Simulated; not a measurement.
## HgTe (Coloradoite, F-43m): phonons and vibrational spectra

Aim: the vibrations of HgTe (Coloradoite, F-43m), their spectra, and whether the structure is stable.

Method: DFT PBEsol, scalar-relativistic, plane waves, PAW.

The database entry behind the starting cell differs from later determinations by our own check (about 0.5 % short), so it need not match the best structure at ambient conditions.

## 1. The structure

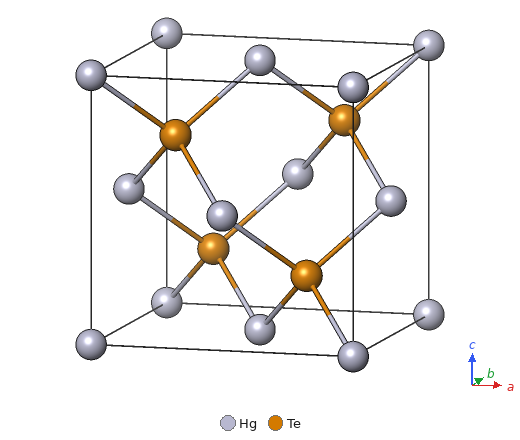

The cell as given, slightly off an axis (mercury light grey, tellurium orange). This picture shows the conventional cell, with its axes. Bonds to atoms that aren't drawn are left out. Some periodic images of atoms are drawn too.

## 2. Bringing the structure to rest

Harmonic phonons are second derivatives at a point where the forces vanish, and they are wanted at zero stress, so atoms and cell are relaxed first.

The input, input.yaml:

```yaml
crystal:
  lattice:
    - [0.0, 3.2145, 3.2145]
    - [3.2145, 0.0, 3.2145]
    - [3.2145, 3.2145, 0.0]
  atoms:
    - { symbol: Hg, position: [0.0, 0.0, 0.0] }
    - { symbol: Te, position: [0.25, 0.25, 0.25] }
kpoints:
  mp_grid: { grid: [14, 14, 14] }
hamiltonian:
  xc: pbesol
scf:
  occupations: { method: gaussian, width: 0.1 }
output:
  forces: true
  stress: true
  eigenvalues: true
  write_density: true
  write_potential: true
  elf: true
  volumetric_format: npy
relax:
  adjacent_minimum: "off"
  f_tol: 0.005
  max_steps: 80
  cell: { stress_tol: 0.05 }
```

On the command line:

```bash
$ dft run input.yaml --threads 4 --pin off --max-ram 14336MiB --backend cpu --events-out ev --progress --plain --runs-dir out
```

Numbers of over 12 decimals in the logs are rounded to 6 here.

The log of the run:

```text
Engine: dft, aarch64-unknown-linux-gnu
Pseudopotentials: kind: paw
Pseudopotential: Hg, paw, valence charge 20, recommended cutoff 420 eV (normal), Hg.paw
Pseudopotential: Te, paw, valence charge 16, recommended cutoff 420 eV (normal), Te.paw
Functional definition: PBEsol
  exchange = pbesol_x
  correlation = pbesol_c
Crystal: 2 atoms, lattice volume = 66.431 Å³
Basis set: ecut = 420 eV, 1291 PW (Γ), exchange–correlation on 64×64×64 points (8 copies of the dense FFT grid, shifted against one another)
Bands: 22, of which v1, the nominal top of the filled ones, is band 18 counted from 1 (17 counted from 0)
Symmetry: 24 space group operations
Space group: F-43m (ITA 216), of the structure as read, at distance tolerance 4.1e-5 Å
k-points: 104 of 2744 (time reversal used)
Non-local potential: Hg, projectors of the file, l = 0: 3, l = 1: 2, l = 2: 2, l = 3: 1
Non-local potential: Te, projectors of the file, l = 0: 2, l = 1: 2, l = 2: 2, l = 3: 2
PAW form: soft (Blöchl's): semilocal exchange-correlation on the pseudo side does not see the compensation charge
PAW frozen core: Hg, regenerated for the run's functional, and the local potential with it (the file was generated under x = pbe(κ = 0.804, μ = 0.219515), c = pbe(β = 0.066725))
PAW frozen core: Te, regenerated for the run's functional, and the local potential with it (the file was generated under x = pbe(κ = 0.804, μ = 0.219515), c = pbe(β = 0.066725))
PAW one-centre angular grid: Hg, 590 points (default); XC on 64 Gauss nodes
PAW one-centre angular grid: Te, 590 points (default); XC on 64 Gauss nodes
Initial density: superposition of atomic densities (neutral atoms: chi_scale 0, normalization atom), corrected by the library's trained network
Initial wavefunctions: pseudopotential atomic-orbital guess
Functional: x = pbesol(κ = 0.804, μ = 0.123457), c = pbesol(β = 0.046)
SCF iter   1: F=—  HF=-20569.804557 eV  |F-HF|=—  |Δ(HF+E_count)|=         —  Δρ=2.76e-3  dr2=7.90e-3  ethr=1.77e-3  ⟨swp⟩=5.9  Hψ=10736  notcnv=0
preconditioner: auto → none  [insulator: Δε(μ)=0.347 eV  Ē_g=10.613 eV  σ=0.100 eV  W_gap=0.85  n_scr=14 (ndim 8)  ℏωp=19.3 eV  f_vac=0.179  D(μ)=0.02/eV (n_scr^D=0)  ε∞_Penn≈4.3]
SCF iter   2: F=—  HF=-20569.802222 eV  |F-HF|=—  |Δ(HF+E_count)|=   2.33e-3  Δρ=8.44e-4  dr2=3.05e-4  ethr=2.20e-5  ⟨swp⟩=3.0  Hψ=4717  notcnv=0
SCF iter   3: F=—  HF=-20569.802432 eV  |F-HF|=—  |Δ(HF+E_count)|=   2.10e-4  Δρ=4.03e-4  dr2=6.59e-5  ethr=8.46e-7  ⟨swp⟩=2.1  Hψ=2953  notcnv=0
SCF iter   4: F=—  HF=-20569.802504 eV  |F-HF|=—  |Δ(HF+E_count)|=   7.24e-5  Δρ=1.63e-4  dr2=2.21e-5  ethr=1.83e-7  ⟨swp⟩=2.0  Hψ=3291  notcnv=0
SCF iter   5: F=—  HF=-20569.802501 eV  |F-HF|=—  |Δ(HF+E_count)|=   3.17e-6  Δρ=2.11e-5  dr2=1.81e-7  ethr=6.14e-8  ⟨swp⟩=2.0  Hψ=3121  notcnv=0
SCF iter   6: F=-20569.802501 eV  HF=-20569.802501 eV  |F-HF|=5.09e-11  |Δ(HF+E_count)|=   3.38e-7  Δρ=4.09e-6  dr2=9.07e-9  ethr=2.78e-10  ⟨swp⟩=11.8  Hψ=16892  notcnv=0
SCF 1 converged in 6 iterations: F = -20569.802501 eV  dr2 = 9.07e-9
  greatest PAW one-centre occupation: 1.000 electrons in one spin orbital (limit 2), on the Hg atom at site 0 (counted from 0), in its partial waves of l = 0
relax step   1: F+E_penalty+E_count = -20569.80250127 eV  Δ(F+E_penalty+E_count) = +0.000e0 eV  max|allowed force component| = 7.980e-17 eV/Å  Δτ_max = 0.0000 Å  P = +1.727 GPa  Ω = 66.431 Å³  (6 SCF iters, dr2 threshold 1.00e-7 eV, accepted)
Crystal: 2 atoms, lattice volume = 70.555 Å³
Basis set: ecut = 420 eV, 1411 PW (Γ), exchange–correlation on 64×64×64 points (8 copies of the dense FFT grid, shifted against one another)
Initial density: handed on by an earlier stage of this run
Initial wavefunctions: those handed on with the density
iter 1 solved again at ethr=9.80e-6 eV; its pass at ethr=3.10e-3 eV (dr2=3.53e-3 eV) is discarded
SCF iter   1: F=—  HF=-20569.811342 eV  |F-HF|=—  |Δ(HF+E_count)|=         —  Δρ=2.02e-3  dr2=4.06e-3  ethr=9.80e-6  ⟨swp⟩=2.0  Hψ=13607  notcnv=0
preconditioner: auto → none  [insulator: Δε(μ)=0.297 eV  Ē_g=10.373 eV  σ=0.100 eV  W_gap=0.87  n_scr=14 (ndim 8)  ℏωp=18.8 eV  f_vac=0.189  D(μ)=0.02/eV (n_scr^D=0)  ε∞_Penn≈4.3]
SCF iter   2: F=—  HF=-20569.810370 eV  |F-HF|=—  |Δ(HF+E_count)|=   9.71e-4  Δρ=9.20e-4  dr2=6.38e-4  ethr=9.80e-6  ⟨swp⟩=2.0  Hψ=3121  notcnv=0
SCF iter   3: F=—  HF=-20569.810197 eV  |F-HF|=—  |Δ(HF+E_count)|=   1.74e-4  Δρ=3.36e-4  dr2=5.42e-5  ethr=1.77e-6  ⟨swp⟩=2.0  Hψ=3121  notcnv=0
SCF iter   4: F=—  HF=-20569.810209 eV  |F-HF|=—  |Δ(HF+E_count)|=   1.22e-5  Δρ=3.11e-5  dr2=4.14e-7  ethr=1.50e-7  ⟨swp⟩=2.1  Hψ=3232  notcnv=0
SCF iter   5: F=-20569.810209 eV  HF=-20569.810209 eV  |F-HF|=1.32e-8  |Δ(HF+E_count)|=   5.22e-7  Δρ=6.72e-6  dr2=2.93e-8  ethr=5.56e-10  ⟨swp⟩=11.3  Hψ=17505  notcnv=0
SCF 2 converged in 5 iterations: F = -20569.810209 eV  dr2 = 2.93e-8
relax step   2: F+E_penalty+E_count = -20569.81020949 eV  Δ(F+E_penalty+E_count) = -7.708e-3 eV  max|allowed force component| = 3.296e-17 eV/Å  Δτ_max = 0.0000 Å  P = -0.904 GPa  Ω = 70.555 Å³  energy of the carried Pulay correction = -7.973e-4 eV  (5 SCF iters, dr2 threshold 2.00e-7 eV, accepted)
Crystal: 2 atoms, lattice volume = 69.081 Å³
Basis set: ecut = 420 eV, 1363 PW (Γ), exchange–correlation on 64×64×64 points (8 copies of the dense FFT grid, shifted against one another)
iter 1 solved again at ethr=1.23e-6 eV; its pass at ethr=3.10e-3 eV (dr2=4.43e-4 eV) is discarded
SCF iter   1: F=—  HF=-20569.815196 eV  |F-HF|=—  |Δ(HF+E_count)|=         —  Δρ=6.87e-4  dr2=4.46e-4  ethr=1.23e-6  ⟨swp⟩=2.9  Hψ=13464  notcnv=0
preconditioner: auto → none  [insulator: Δε(μ)=0.319 eV  Ē_g=10.423 eV  σ=0.100 eV  W_gap=0.87  n_scr=14 (ndim 8)  ℏωp=19.0 eV  f_vac=0.183  D(μ)=0.02/eV (n_scr^D=0)  ε∞_Penn≈4.3]
SCF iter   2: F=—  HF=-20569.815090 eV  |F-HF|=—  |Δ(HF+E_count)|=   1.06e-4  Δρ=3.06e-4  dr2=6.84e-5  ethr=1.23e-6  ⟨swp⟩=2.0  Hψ=3122  notcnv=0
SCF iter   3: F=—  HF=-20569.815067 eV  |F-HF|=—  |Δ(HF+E_count)|=   2.28e-5  Δρ=1.12e-4  dr2=5.75e-6  ethr=1.90e-7  ⟨swp⟩=2.0  Hψ=3143  notcnv=0
SCF iter   4: F=-20569.815068 eV  HF=-20569.815068 eV  |F-HF|=4.08e-8  |Δ(HF+E_count)|=   7.90e-7  Δρ=1.13e-5  dr2=5.04e-8  ethr=5.56e-10  ⟨swp⟩=8.8  Hψ=17673  notcnv=0
SCF 3 converged in 4 iterations: F = -20569.815068 eV  dr2 = 5.04e-8
relax step   3: F+E_penalty+E_count = -20569.81506800 eV  Δ(F+E_penalty+E_count) = -4.859e-3 eV  max|allowed force component| = 3.672e-17 eV/Å  Δτ_max = 0.0000 Å  P = -0.074 GPa  Ω = 69.081 Å³  energy of the carried Pulay correction = -5.180e-4 eV  (4 SCF iters, dr2 threshold 2.00e-7 eV, accepted)
[...]
relax step   4: F+E_penalty+E_count = -20569.81512049 eV  Δ(F+E_penalty+E_count) = -5.248e-5 eV  max|allowed force component| = 1.995e-17 eV/Å  Δτ_max = 0.0000 Å  P = +0.004 GPa  Ω = 68.954 Å³  energy of the carried Pulay correction = -4.935e-4 eV  (4 SCF iters, dr2 threshold 1.35e-8 eV, accepted)
Initial wavefunctions: pseudopotential atomic-orbital guess (no wavefunctions were taken with the density)
iter 1 solved again at ethr=1.11e-7 eV; its pass at ethr=3.10e-3 eV (dr2=4.01e-5 eV) is discarded
SCF iter   1: F=—  HF=-20569.814300 eV  |F-HF|=—  |Δ(HF+E_count)|=         —  Δρ=3.16e-4  dr2=2.13e-6  ethr=1.11e-7  ⟨swp⟩=4.0  Hψ=16911  notcnv=0
preconditioner: auto → none  [insulator: Δε(μ)=0.320 eV  Ē_g=10.445 eV  σ=0.100 eV  W_gap=0.87  n_scr=14 (ndim 8)  ℏωp=19.0 eV  f_vac=0.184  D(μ)=0.02/eV (n_scr^D=0)  ε∞_Penn≈4.3]
SCF iter   2: F=—  HF=-20569.815285 eV  |F-HF|=—  |Δ(HF+E_count)|=   9.85e-4  Δρ=1.57e-4  dr2=4.67e-7  ethr=5.93e-9  ⟨swp⟩=2.4  Hψ=3262  notcnv=0
SCF iter   3: F=—  HF=-20569.815572 eV  |F-HF|=—  |Δ(HF+E_count)|=   2.87e-4  Δρ=3.35e-5  dr2=4.90e-8  ethr=1.30e-9  ⟨swp⟩=2.1  Hψ=3751  notcnv=0
SCF iter   4: F=—  HF=-20569.815584 eV  |F-HF|=—  |Δ(HF+E_count)|=   1.21e-5  Δρ=7.46e-6  dr2=6.58e-9  ethr=1.36e-10  ⟨swp⟩=2.0  Hψ=3746  notcnv=0
SCF iter   5: F=—  HF=-20569.815584 eV  |F-HF|=—  |Δ(HF+E_count)|=   5.90e-7  Δρ=1.38e-6  dr2=1.02e-9  ethr=1.83e-11  ⟨swp⟩=2.0  Hψ=3226  notcnv=0
SCF iter   6: F=—  HF=-20569.815584 eV  |F-HF|=—  |Δ(HF+E_count)|=   8.01e-9  Δρ=2.39e-7  dr2=3.37e-11  ethr=2.84e-12  ⟨swp⟩=2.0  Hψ=3345  notcnv=0
SCF iter   7: F=-20569.815584 eV  HF=-20569.815584 eV  |F-HF|=1.46e-11  |Δ(HF+E_count)|=  1.75e-10  Δρ=3.08e-8  dr2=8.20e-13  ethr=1.00e-12  ⟨swp⟩=6.5  Hψ=10231  notcnv=0
SCF 5 converged in 7 iterations: F = -20569.815584 eV  dr2 = 8.20e-13
relax step   5: F+E_penalty+E_count = -20569.81558430 eV  Δ(F+E_penalty+E_count) = -4.638e-4 eV  max|allowed force component| = 4.857e-17 eV/Å  Δτ_max = 0.0000 Å  P = -0.001 GPa  Ω = 68.954 Å³  stress off target by 6.95e-4 GPa  SCF on the basis re-selected at this cell (its energy is not comparable with the rows above)  (7 SCF iters)
basis re-selected at this cell: Δ(F+E_penalty+E_count) = -4.638e-4 eV, ΔP = -0.004 GPa vs the last step (what re-selecting the basis moved, of the pressure what is left beyond the Pulay correction that the steps carried, after the strain that the cell walked since its last selection, with what the two solves' SCF thresholds leave and, on support functions, any second-order correction that the steps lacked; it is no m [...]
SCF converged after 7 iterations
Free energy (F): -20569.815584 eV
Harris-Foulkes:  -20569.815584 eV  (|F-HF|=1.46e-11)
Internal energy: -20569.815476 eV  (E = F + TS)
E sigma→0 (E₀):  -20569.815530 eV
Entropy (-TS):   -0.000108 eV (-0.054 meV/atom)
Fermi energy:    8.328187 eV
--- Per-component energies (eV) ---
  E_band       = -785.346256
  E_kinetic    = 784.156519
  E_local      = -4853.976973  (includes V_loc(G=0)·N_el)
  E_nonlocal   = -231.611947
  E_hartree    = 2352.417314
  E_xc         = -341.855810
  E_vxc        = -365.276632  (∫ρ·V_xc dr)
  E_paw        = -14385.277161  (= ΣΔE_a)
  E_vpaw       = -823.472609  (= ΣTr[D̂ρ^β])
  E_aug_tail   = 0.000716  (compensation charges beyond the density's cutoff)
  E_ewald      = -3894.371601
  E_core_change = 0.703466  (= ΣΔE_core)
  E_smearing   = -0.000108  (= −TS)
  E_closure    = -0.000000  (closes the sum)
  Σ components = -20569.815584   (vs F -20569.815584, Δ=0.00e0)
--- Forces (eV/Å), atoms counted from 1 ---
  atom   1  Hg     0.00000000    -0.00000000    -0.00000000
  atom   2  Te    -0.00000000     0.00000000     0.00000000
  max |Σ_I F_I| component: 6.48e-17 eV/Å
--- Stress (GPa, compression-positive) ---
       -0.000695      -0.000000       0.000000
       -0.000000      -0.000695       0.000000
        0.000000       0.000000      -0.000695
  P = ⅓ Tr σ = -0.0007 GPa (-0.007 kbar)
--- Band table (eV; the first three rows and the last of 104) ---
  k-point 0: bands = [... 14 lower, 1.5419, 7.4018, 8.2497, 8.2497, 8.2497, 12.4882, 12.4882, 12.4882]
  k-point 1: bands = [... 14 lower, 1.5411, 6.9436, 8.1910, 8.1910, 8.5695, 12.3920, 12.5685, 12.5685]
  k-point 2: bands = [... 14 lower, 1.5395, 6.1591, 8.0361, 8.0361, 8.9215, 12.3944, 12.7724, 12.7724]
  k-point 103: bands = [... 14 lower, 2.1163, 2.8321, 5.6860, 5.7804, 11.2203, 12.4915, 13.8219, 14.4582]
--- Relaxed structure (4 steps of the walk, 4 accepted, 1 SCFs on fresh bases) ---
  F+E_penalty+E_count = -20569.81558430 eV   max|allowed force component| = 4.857e-17 eV/Å   (the final SCF, on the basis selected at the relaxed cell)
  cell:  # Å, volume = 68.9537 Å³
    - [0, 3.254687, 3.254687]
    - [3.254687, 0, 3.254687]
    - [3.254687, 3.254687, 0]
  atoms:
    - { symbol: Hg, position: [0, 0, 0] }
    - { symbol: Te, position: [0.25, 0.25, 0.25] }
```

The job ended after 23 s (4 threads of Arm Neoverse V1, shared host; peak memory 0.52 GiB).

The steps of the relaxation:

```
step  energy less that of the first step (eV)  largest force component (eV/Å)  pressure (GPa)  volume (Å³)
   1                                   0.0000                          0.0000            1.73        66.43
   2                                  -0.0077                          0.0000           -0.90        70.55
   3                                  -0.0126                          0.0000           -0.07        69.08
   4                                  -0.0126                          0.0000            0.00        68.95
  5*                                  -0.0131                          0.0000            0.00        68.95
```

Relaxation steps marked * repeat the geometry before them on a plane-wave basis chosen anew for their cell, so energy and pressure can jump there.

The run keeps the 24 symmetry operations that it works with, so distortions that break them were not tested.

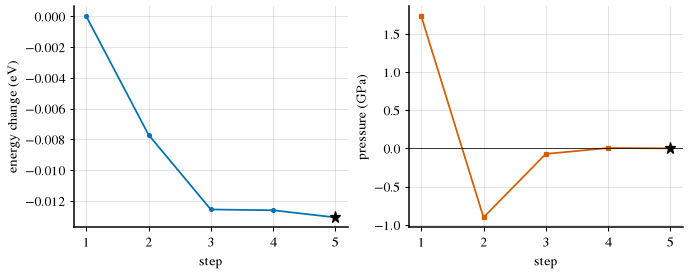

Energy and pressure along the relaxation. Stars mark steps on a basis chosen anew.

```
conventional cell, symmetrised  before  after  change
                         a (Å)   6.429  6.509  +1.3 %
                         b (Å)   6.429  6.509  +1.3 %
                         c (Å)   6.429  6.509  +1.3 %
              volume (Å³/atom)   33.22  34.48  +3.8 %
```

Final coordinates:

```xyz
2
Lattice="0.0000 3.2547 3.2547 3.2547 0.0000 3.2547 3.2547 3.2547 0.0000" Properties=species:S:1:pos:R:3 pbc="T T T"
Hg    0.0000    0.0000    0.0000
Te    1.6273    1.6273    1.6273
```

Numbers from this step:

```
pressure          : -6.95e-4 GPa
volume per atom   : 34.48 Å³
gap on the k-mesh : 0 eV
```

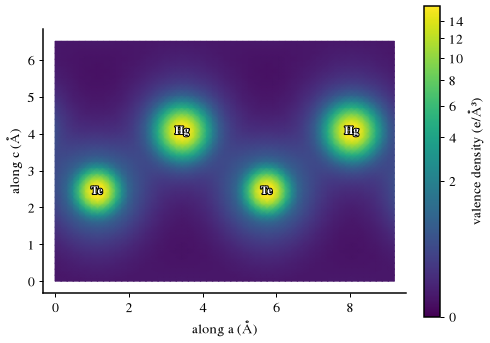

Valence density in the ac plane of a cell with a along [110], b along [-110] and c along [001] of the cube at fractional y = 0.000, with atoms of Hg and Te within 0.2 Å of it. It is the smooth field of the valence electrons, not physical close to the nuclei. The map starts off the cell's origin, so that atoms lie inside it. The colour scale is stretched toward low values.

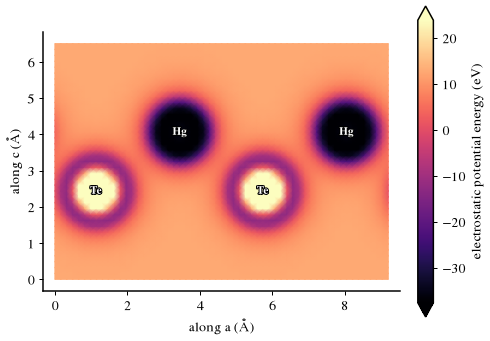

Electrostatic potential energy in the ac plane of a cell with a along [110], b along [-110] and c along [001] of the cube at fractional y = 0.000, with atoms of Hg and Te within 0.2 Å of it. With pseudopotentials it is smooth inside the atoms' cores, unlike the true potential. The map starts off the cell's origin, so that atoms lie inside it.

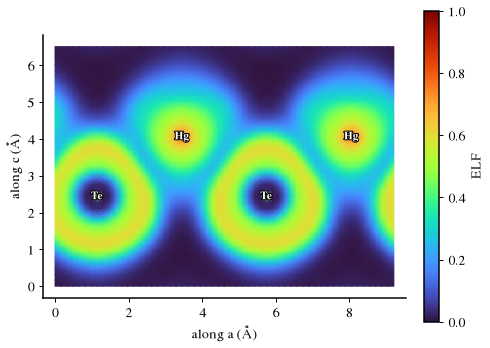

ELF in the ac plane of a cell with a along [110], b along [-110] and c along [001] of the cube at fractional y = 0.000, with atoms of Hg and Te within 0.2 Å of it. It is the smooth field of the valence electrons, not physical close to the nuclei. The map starts off the cell's origin, so that atoms lie inside it.

In this step the volume went from 33.22 to 34.48 Å³/atom.

(Part 1 of 2 ends here.)

[Logs are printed without paths, hosts, clocks, repeated set-up lines and the standing remarks that a program may print on its own settings, such as how far it seeks lower states.]

[Hosts, paths, dates, database ids (printed as entryN), source tags and the programs' standing remarks are cut or masked in the printed files.]
